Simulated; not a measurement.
# BiSb: an axial (c/a) deformation path

This session takes BiSb and sets out to follow an axial (c/a) deformation at fixed volume.

Method: DFT PBE+D3(BJ), scalar-relativistic, plane waves, PAW.

3 further runs of the same task are left out: 1 that didn't finish, 2 set aside as unsound or not needed.

### 1 The structure to begin with

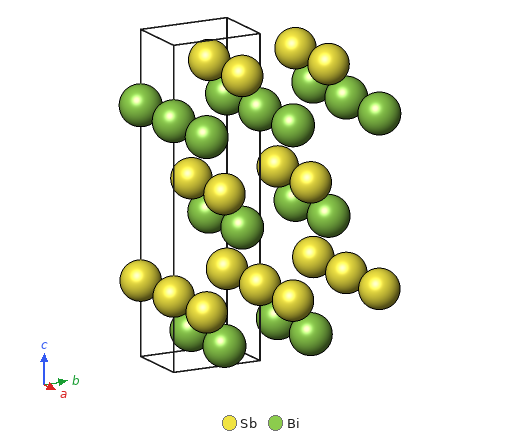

Start, viewed slightly off an axis; antimony yellow, bismuth green. 2×2×1 cells are drawn. The cell drawn here is the conventional one.

Structure file:

```cif
data_structure
_symmetry_space_group_name_H-M 'P 1'
_symmetry_Int_Tables_number 1
_cell_length_a 4.7340
_cell_length_b 4.7340
_cell_length_c 4.7340
_cell_angle_alpha 56.105
_cell_angle_beta 56.105
_cell_angle_gamma 56.105
_cell_volume 68.25
loop_
_atom_site_label
_atom_site_type_symbol
_atom_site_fract_x
_atom_site_fract_y
_atom_site_fract_z
_atom_site_occupancy
Sb1 Sb 0.76803 0.76803 0.76803 1
Bi1 Bi 0.23197 0.23197 0.23197 1
```

It goes back to an entry of the Materials Project, which need not be the stable form.

No relaxation comes first: the listed cell is the starting point.

### 2 The undisturbed cell

Input file input.yaml:

```yaml
crystal:
  lattice:
    - [2.226295638, 1.2853523859, 3.97514957]
    - [-2.226295638, 1.2853523859, 3.97514957]
    - [0.0, -2.5707047717, 3.97514957]
  atoms:
    - { symbol: Sb, position: [0.76803116, 0.76803116, 0.76803116] }
    - { symbol: Bi, position: [0.23196749, 0.23196749, 0.23196749] }
basis:
  ecutwfc: 420
kpoints:
  mp_grid: { grid: [12, 12, 12] }
hamiltonian:
  xc: pbe
  dispersion: d3bj
scf:
  occupations: { method: gaussian, width: 0.03 }
output:
  forces: true
  stress: true
  eigenvalues: true
  write_density: true
  write_potential: true
  elf: true
  volumetric_format: npy
```

On the command line:

```
> dft run input.yaml --threads 1 --pin off --max-ram 1228MiB --backend cpu --events-out ev --progress --plain --runs-dir out
```

What it wrote, shortened:

```text
Warning: RAYON_NUM_THREADS=1 ignored (pool sized by the plan → 1); use --threads N
[...]
Pseudopotentials: kind: paw
Pseudopotential: Sb, paw, valence charge 15, recommended cutoff 420 eV (normal), Sb.paw
Pseudopotential: Bi, paw, valence charge 15, recommended cutoff 420 eV (normal), Bi.paw
Functional definition: PBE
[...]
Crystal: 2 atoms, lattice volume = 68.251 Å³
Basis set: ecut = 420 eV, 1321 PW (Γ), exchange–correlation on 64×64×64 points (8 copies of the dense FFT grid, shifted against one another)
Bands: 19, of which v1, the nominal top of the filled ones, is band 15 counted from 1 (14 counted from 0)
Symmetry: 6 space group operations
Space group: R3m (ITA 160), of the structure as read, at distance tolerance 4.1e-5 Å
k-points: 189 of 1728 (time reversal used)
[...]
SCF iter   1: F=—  HF=-18881.934834 eV  |F-HF|=—  |Δ(HF+E_count)|=         —  Δρ=1.54e-3  dr2=1.87e-3  ethr=1.77e-3  ⟨swp⟩=6.6  Hψ=19084  notcnv=0
[...]
SCF iter   6: F=-18881.932917 eV  HF=-18881.932917 eV  |F-HF|=5.34e-9  |Δ(HF+E_count)|=   5.29e-8  Δρ=3.39e-6  dr2=7.96e-9  ethr=3.33e-10  ⟨swp⟩=11.0  Hψ=29826  notcnv=0
[...]
SCF converged after 6 iterations
Free energy (F): -18881.932917 eV
[...]
E sigma→0 (E₀):  -18881.932911 eV
Entropy (-TS):   -0.000011 eV (-0.006 meV/atom)
Fermi energy:    9.174849 eV
[...]
--- Forces (eV/Å), atoms counted from 1 ---
  atom   1  Sb    -0.00000000    -0.00000000    -0.14671300
  atom   2  Bi     0.00000000     0.00000000     0.14670799
[...]
--- Stress (GPa, compression-positive) ---
       -1.189232      -0.000000      -0.000000
       -0.000000      -1.189232      -0.000000
       -0.000000      -0.000000      -1.561344
  P = ⅓ Tr σ = -1.3133 GPa (-13.133 kbar)
--- Band table (eV; the first three rows and the last of 189) ---
  k-point 0: bands = ["-19.6581", "-19.6581", "-19.6389", "-19.6389", "-19.6290", "-13.6861", "-13.6861", "-13.6733", "-13.6728", "-13.6728", "-3.4655", "3.0279", "7.5120", "7.8988", "7.8988", "11.3911", "12.0028", "12.0028", "14.8302"]
[...]
```

Run time: 17 s. Hardware: 1 thread of an x86-64 CPU, shared host; peak memory 0.56 GiB.

The maps below are laid out on this run's own conventional cell (a, b, c = 4.453, 4.453, 11.925 Å).

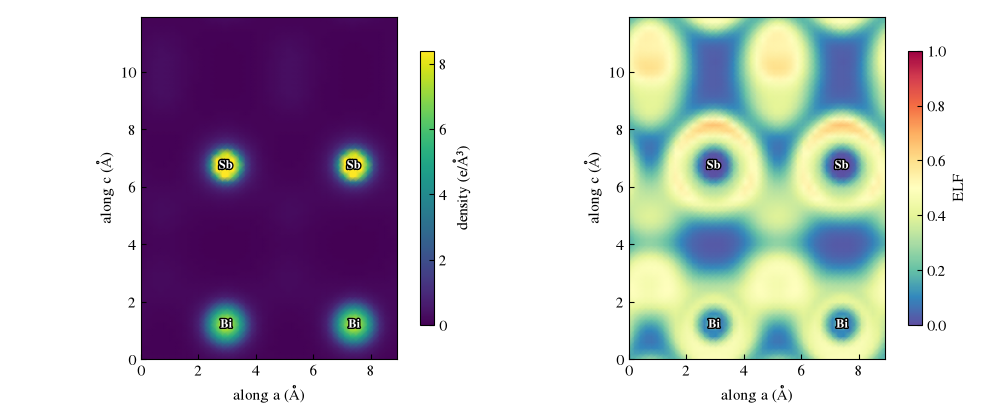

Density (left) and ELF (right) in a lattice plane of the grid's cell (edges 4.45 and 11.93 Å, at 0.333 of the third edge), which holds Sb and Bi. Only atoms in the plane are labelled; the density scale stops at 8.40 e/Å³. Both are smooth fields of the valence electrons: close to the nuclei they are not physical.

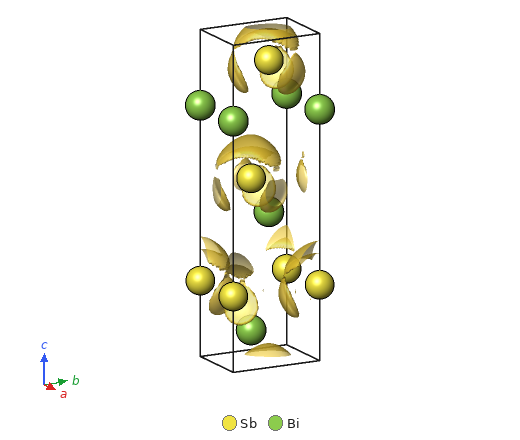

Surface of ELF = 0.55, drawn in one cell.

The highest ELF values outside the cores: 0.66 beside Sb, off the lines to its neighbours, 1.4 Å from Sb; 0.61 on the Sb–Bi line, 1.4 Å from Sb; 0.49 beside Bi, off the lines to its neighbours, 1.2 Å from Bi.

The reference gives a free energy of -18881.9329 eV, pressure -1.31 GPa, largest force 0.147 eV/Å and gap on the mesh 0.09 eV.

### 3 A run with other settings

Input file input.yaml:

```yaml
crystal:
  lattice:
    - [2.226295638, 1.2853523859, 3.97514957]
    - [-2.226295638, 1.2853523859, 3.97514957]
    - [0.0, -2.5707047717, 3.97514957]
  atoms:
    - { symbol: Xx, position: [0.76803116, 0.76803116, 0.76803116] }
    - { symbol: Bi, position: [0.23196749, 0.23196749, 0.23196749] }
basis:
  ecutwfc: 420
kpoints:
  mp_grid: { grid: [12, 12, 12] }
hamiltonian:
  xc: pbe
  dispersion: d3bj
scf:
  occupations: { method: gaussian, width: 0.03 }
  max_iter: 100
output:
  forces: true
  eigenvalues: true
  stress: true
```

On the command line:

```
> dft run input.yaml --threads 1 --pin off --max-ram 1228MiB --backend cpu --events-out ev --progress --plain --runs-dir out
```

What it wrote:

```text
Error: YAML parse error: error: line 7 column 17: `Xx` is not an element symbol (H … Og, case-exact)
 --> <input>:7:17
  |
5 |     - [0.0, -2.5707047717, 3.97514957]
6 |   atoms:
7 |     - { symbol: Xx, position: [0.76803116, 0.76803116, 0.76803116] }
  |                 ^ `Xx` is not an element symbol (H … Og, case-exact)
8 |     - { symbol: Bi, position: [0.23196749, 0.23196749, 0.23196749] }
9 | basis:
  |
```

It took 0.01 s on 1 thread, shared host; peak memory 0.05 GiB.

### 4 Diagnosis

Nothing was computed: the input was turned down at the start. The line that matters: «line 7 column 17: `Xx` is not an element symbol (H … Og, case-exact)»

An atom's symbol is no element symbol as the program reads them.

Fix: write the element's symbol correctly.

### 5 Setting up an axial (c/a) deformation path

At fixed volume and fractional coordinates, lengths along (0.000, 0.000, 1.000) are scaled against those across it; ρ is that ratio over its starting value.

### 6 Point ρ = 0.850

Input file input.yaml:

```yaml
crystal:
  lattice:
    - [2.3502272647, 1.3569043439, 3.5669697366]
    - [-2.3502272647, 1.3569043439, 3.5669697366]
    - [0.0, -2.7138086878, 3.5669697366]
  atoms:
    - { symbol: Sb, position: [0.76803116, 0.76803116, 0.76803116] }
    - { symbol: Bi, position: [0.23196749, 0.23196749, 0.23196749] }
basis:
  ecutwfc: 420
kpoints:
  mp_grid: { grid: [12, 12, 12] }
hamiltonian:
  xc: pbe
  dispersion: d3bj
scf:
  occupations: { method: gaussian, width: 0.03 }
output:
  forces: true
  stress: true
  eigenvalues: true
```

On the command line:

```
> dft run input.yaml --threads 1 --pin off --max-ram 1228MiB --backend cpu --events-out ev --progress --plain --runs-dir out
```

What it wrote, shortened:

```text
Warning: RAYON_NUM_THREADS=1 ignored (pool sized by the plan → 1); use --threads N
[...]
[... 4 set-up lines as earlier in the session ...]
[...]
Crystal: 2 atoms, lattice volume = 68.251 Å³
Basis set: ecut = 420 eV, 1349 PW (Γ), exchange–correlation on 60×60×60 points (8 copies of the dense FFT grid, shifted against one another)
Bands: 19, of which v1, the nominal top of the filled ones, is band 15 counted from 1 (14 counted from 0)
[... 2 set-up lines as earlier in the session ...]
k-points: 189 of 1728 (time reversal used)
[...]
SCF iter   1: F=—  HF=-18881.836705 eV  |F-HF|=—  |Δ(HF+E_count)|=         —  Δρ=1.48e-3  dr2=1.55e-3  ethr=1.77e-3  ⟨swp⟩=6.6  Hψ=18870  notcnv=0
[...]
SCF iter   6: F=-18881.834605 eV  HF=-18881.834605 eV  |F-HF|=3.46e-10  |Δ(HF+E_count)|=   4.11e-8  Δρ=2.54e-6  dr2=3.19e-9  ethr=3.33e-10  ⟨swp⟩=6.1  Hψ=17862  notcnv=0
[...]
SCF converged after 6 iterations
Free energy (F): -18881.834605 eV
[...]
E sigma→0 (E₀):  -18881.834446 eV
Entropy (-TS):   -0.000319 eV (-0.159 meV/atom)
Fermi energy:    9.016597 eV
[...]
--- Forces (eV/Å), atoms counted from 1 ---
  atom   1  Sb    -0.00000000     0.00000000    -0.28381811
  atom   2  Bi     0.00000000    -0.00000000     0.28381450
[...]
--- Stress (GPa, compression-positive) ---
       -3.927942       0.000000      -0.000000
        0.000000      -3.927942       0.000000
       -0.000000       0.000000       0.426981
  P = ⅓ Tr σ = -2.4763 GPa (-24.763 kbar)
--- Band table (eV; the first three rows and the last of 189) ---
  k-point 0: bands = ["-19.6875", "-19.6875", "-19.6600", "-19.6600", "-19.6459", "-13.7298", "-13.7298", "-13.7203", "-13.7203", "-13.7137", "-3.4037", "2.9673", "7.4117", "7.4117", "8.4883", "11.4698", "12.1603", "12.1603", "14.2695"]
[...]
```

Wall time 10 s (1 thread of an x86-64 CPU, shared host); peak memory 0.58 GiB.

### 7 Variant: xc_grid 4, mp_grid.grid [4, 4, 4]

Edit input.yaml of step 6 so:

```diff
@@ -10,4 +10,5 @@
   ecutwfc: 420
+  xc_grid: 4
 kpoints:
-  mp_grid: { grid: [12, 12, 12] }
+  mp_grid: { grid: [4, 4, 4] }
 hamiltonian:
@@ -19,3 +20,3 @@
   forces: true
+  eigenvalues: true
   stress: true
-  eigenvalues: true
```

On the command line:

```
> dft run input.yaml --threads 1 --pin off --max-ram 1228MiB --backend cpu --events-out ev --progress --plain --runs-dir out
```

What it wrote, shortened:

```text
Warning: RAYON_NUM_THREADS=1 ignored (pool sized by the plan → 1); use --threads N
[...]
[... 4 set-up lines as earlier in the session ...]
[...]
Crystal: 2 atoms, lattice volume = 68.251 Å³
Basis set: ecut = 420 eV, 1349 PW (Γ), exchange–correlation on 120×120×120 points (64 copies of the dense FFT grid, shifted against one another)
Bands: 19, of which v1, the nominal top of the filled ones, is band 15 counted from 1 (14 counted from 0)
[... 2 set-up lines as earlier in the session ...]
k-points: 13 of 64 (time reversal used)
[...]
SCF iter   1: F=—  HF=-18881.916395 eV  |F-HF|=—  |Δ(HF+E_count)|=         —  Δρ=1.43e-3  dr2=2.80e-3  ethr=1.77e-3  ⟨swp⟩=6.3  Hψ=1266  notcnv=0
[...]
SCF iter   6: F=-18881.913422 eV  HF=-18881.913422 eV  |F-HF|=3.17e-10  |Δ(HF+E_count)|=   5.50e-8  Δρ=4.28e-6  dr2=1.28e-8  ethr=3.33e-10  ⟨swp⟩=6.2  Hψ=1189  notcnv=0
[...]
SCF converged after 6 iterations
Free energy (F): -18881.913422 eV
[...]
E sigma→0 (E₀):  -18881.913422 eV
Fermi energy:    8.965652 eV
[...]
--- Forces (eV/Å), atoms counted from 1 ---
  atom   1  Sb    -0.00000000    -0.00000000     0.00277798
  atom   2  Bi     0.00000000     0.00000000    -0.00278549
[...]
--- Stress (GPa, compression-positive) ---
       -4.279248       0.000000      -0.000000
        0.000000      -4.279248       0.000000
       -0.000000       0.000000       0.646397
  P = ⅓ Tr σ = -2.6374 GPa (-26.374 kbar)
--- Band table (eV; the first three rows and the last of 13) ---
  k-point 0: bands = ["-19.7103", "-19.7103", "-19.6855", "-19.6855", "-19.6722", "-13.7137", "-13.7137", "-13.7060", "-13.7060", "-13.7001", "-3.3987", "2.9585", "7.4145", "7.4145", "8.4781", "11.4803", "12.1663", "12.1663", "14.2616"]
[...]
```

Run time: 1.2 s. Hardware: 1 thread of an x86-64 CPU, shared host; peak memory 0.43 GiB.

| run | ending | energy change | pressure (GPa) | gap (eV) | force (eV/Å) | cycles | time |
| --- | --- | --- | --- | --- | --- | --- | --- |
| step 6 | converged | 0 | -2.5 | 0.00 | 0.28 | 6 | 10 s |
| variant | converged | -39.4 meV/atom | -2.6 | 0.22 | 0.00 | 6 | 1.2 s |

Changing the numerical grids and k-point mesh moves the energy by -39.4 meV/atom, and a gap of 0.22 eV opens on the mesh and the largest force goes from 0.28 to 0.00 eV/Å. Of the settings changed, the mesh is the one that moves energies this far. A gap read on a mesh depends on which points the mesh holds, and a coarse mesh shifts the density too. Cost: 1.2 s against 10 s. The variant is not converged in its settings.

### 8 Point ρ = 1.200

Edit input.yaml of step 6 so:

```diff
@@ -2,5 +2,5 @@
   lattice:
-    - [2.3502272647, 1.3569043439, 3.5669697366]
-    - [-2.3502272647, 1.3569043439, 3.5669697366]
-    - [0.0, -2.7138086878, 3.5669697366]
+    - [2.0950244063, 1.2095629049, 4.4889107587]
+    - [-2.0950244063, 1.2095629049, 4.4889107587]
+    - [0.0, -2.4191258098, 4.4889107587]
   atoms:
```

On the command line:

```
> dft run input.yaml --threads 1 --pin off --max-ram 1228MiB --backend cpu --events-out ev --progress --plain --runs-dir out
```

What it wrote, shortened:

```text
Warning: RAYON_NUM_THREADS=1 ignored (pool sized by the plan → 1); use --threads N
[...]
[... 4 set-up lines as earlier in the session ...]
[...]
Crystal: 2 atoms, lattice volume = 68.251 Å³
Basis set: ecut = 420 eV, 1305 PW (Γ), exchange–correlation on 72×72×72 points (8 copies of the dense FFT grid, shifted against one another)
Bands: 19, of which v1, the nominal top of the filled ones, is band 15 counted from 1 (14 counted from 0)
[... 2 set-up lines as earlier in the session ...]
k-points: 189 of 1728 (time reversal used)
[...]
SCF iter   1: F=—  HF=-18881.803816 eV  |F-HF|=—  |Δ(HF+E_count)|=         —  Δρ=1.36e-3  dr2=1.37e-3  ethr=1.77e-3  ⟨swp⟩=6.6  Hψ=19290  notcnv=0
[...]
SCF iter   7: F=-18881.802362 eV  HF=-18881.802362 eV  |F-HF|=1.00e-9  |Δ(HF+E_count)|=   8.94e-9  Δρ=5.34e-6  dr2=3.16e-8  ethr=3.33e-10  ⟨swp⟩=5.7  Hψ=15620  notcnv=0
[...]
SCF converged after 7 iterations
Free energy (F): -18881.802362 eV
[...]
E sigma→0 (E₀):  -18881.802059 eV
Entropy (-TS):   -0.000606 eV (-0.303 meV/atom)
Fermi energy:    9.297853 eV
[...]
--- Forces (eV/Å), atoms counted from 1 ---
  atom   1  Sb     0.00000000     0.00000000     0.21287549
  atom   2  Bi     0.00000000     0.00000000    -0.21287114
[...]
--- Stress (GPa, compression-positive) ---
        0.724118       0.000000       0.000000
       -0.000000       0.724118       0.000000
        0.000000      -0.000000      -3.553339
  P = ⅓ Tr σ = -0.7017 GPa (-7.017 kbar)
--- Band table (eV; the first three rows and the last of 189) ---
  k-point 0: bands = ["-19.6477", "-19.6477", "-19.6379", "-19.6356", "-19.6356", "-13.6254", "-13.6254", "-13.6186", "-13.6097", "-13.6097", "-3.4890", "2.5874", "6.4655", "8.7249", "8.7249", "11.6835", "12.0978", "12.0978", "15.1099"]
[...]
```

Wall time 13 s (1 thread of an x86-64 CPU, shared host); peak memory 0.59 GiB.

### 9 ρ = 0.920

Edit input.yaml of step 8 so:

```diff
@@ -2,5 +2,5 @@
   lattice:
-    - [2.0950244063, 1.2095629049, 4.4889107587]
-    - [-2.0950244063, 1.2095629049, 4.4889107587]
-    - [0.0, -2.4191258098, 4.4889107587]
+    - [2.2890409369, 1.3215784011, 3.7602093565]
+    - [-2.2890409369, 1.3215784011, 3.7602093565]
+    - [0.0, -2.6431568022, 3.7602093565]
   atoms:
```

On the command line:

```
> dft run input.yaml --threads 1 --pin off --max-ram 1228MiB --backend cpu --events-out ev --progress --plain --runs-dir out
```

What it wrote, shortened:

```text
Warning: RAYON_NUM_THREADS=1 ignored (pool sized by the plan → 1); use --threads N
[...]
[... 4 set-up lines as earlier in the session ...]
[...]
Crystal: 2 atoms, lattice volume = 68.251 Å³
Basis set: ecut = 420 eV, 1363 PW (Γ), exchange–correlation on 64×64×64 points (8 copies of the dense FFT grid, shifted against one another)
Bands: 19, of which v1, the nominal top of the filled ones, is band 15 counted from 1 (14 counted from 0)
[... 2 set-up lines as earlier in the session ...]
k-points: 189 of 1728 (time reversal used)
[...]
SCF iter   1: F=—  HF=-18881.912751 eV  |F-HF|=—  |Δ(HF+E_count)|=         —  Δρ=1.53e-3  dr2=1.87e-3  ethr=1.77e-3  ⟨swp⟩=6.7  Hψ=19012  notcnv=0
[...]
SCF iter   6: F=-18881.910545 eV  HF=-18881.910545 eV  |F-HF|=3.93e-10  |Δ(HF+E_count)|=   2.60e-8  Δρ=2.59e-6  dr2=3.91e-9  ethr=3.33e-10  ⟨swp⟩=6.0  Hψ=17522  notcnv=0
[...]
SCF converged after 6 iterations
Free energy (F): -18881.910545 eV
[...]
E sigma→0 (E₀):  -18881.910545 eV
Entropy (-TS):   -0.000000 eV (-0.000 meV/atom)
Fermi energy:    9.077476 eV
[...]
--- Forces (eV/Å), atoms counted from 1 ---
  atom   1  Sb    -0.00000000    -0.00000000    -0.25044382
  atom   2  Bi     0.00000000     0.00000000     0.25044048
[...]
--- Stress (GPa, compression-positive) ---
       -2.664363       0.000000       0.000000
        0.000000      -2.664363      -0.000000
       -0.000000      -0.000000      -0.402468
  P = ⅓ Tr σ = -1.9104 GPa (-19.104 kbar)
--- Band table (eV; the first three rows and the last of 189) ---
  k-point 0: bands = ["-19.6741", "-19.6741", "-19.6505", "-19.6505", "-19.6382", "-13.7124", "-13.7124", "-13.7010", "-13.7010", "-13.6980", "-3.4400", "3.0429", "7.6183", "7.6183", "8.0295", "11.4148", "12.0576", "12.0576", "14.5598"]
[...]
```

Run time: 15 s. Hardware: 1 thread of an x86-64 CPU, shared host; peak memory 0.59 GiB.

### 10 All points together

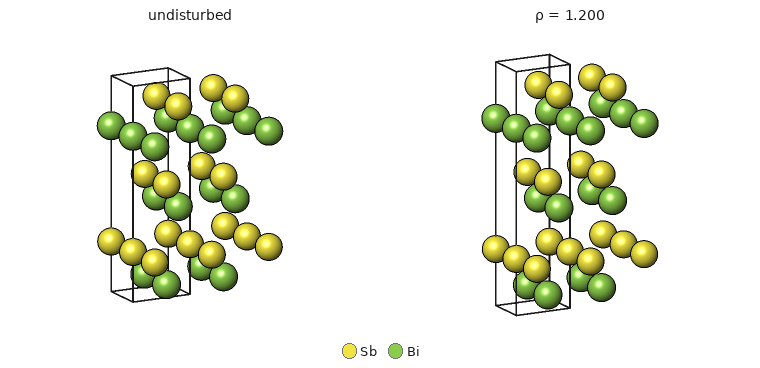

The undisturbed cell and the costliest point of the scan, at one scale, with neighbouring cells.

All points in order; energies are free energies above the reference cell:

| ρ | ΔE (meV/atom) | pressure (GPa) | gap on the mesh (eV) | space group |
| --- | --- | --- | --- | --- |
| 0.850 | 49.2 | -2.5 | 0.00 | R3m |
| 0.920 | 11.2 | -1.9 | 0.16 | R3m |
| 1.000 | 0.0 | -1.3 | 0.09 | R3m |
| 1.200 | 65.3 | -0.7 | 0.00 | R3m |

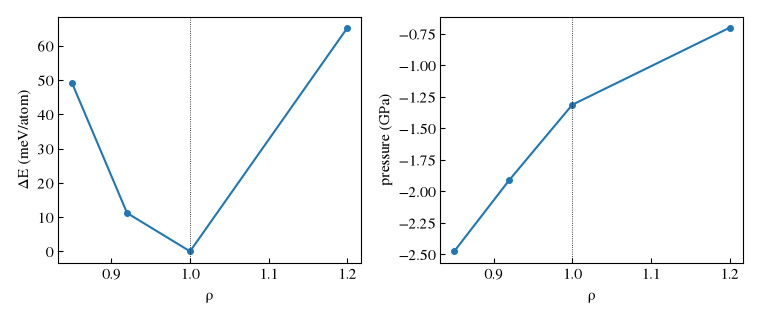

ΔE and pressure along the scan.

### 11 Outcome

| quantity | value |
| --- | --- |
| highest point | 65.3 meV/atom at ρ = 1.200 |
| step 3, run with an altered structure (against step 2) | refused |
| step 7, run with xc_grid 4, mp_grid.grid [4, 4, 4] (against step 6) | -39.4 meV/atom; a gap of 0.22 eV opens on the mesh; the largest force goes from 0.28 to 0.00 eV/Å |

In words: No sampled point lies below the undisturbed cell. No further minimum shows among the sampled points. The gap on the mesh, 0.09 eV at the start, reads zero at ρ = 0.850. Spin-orbit coupling is left out, which matters for the bands of Bi, Sb.
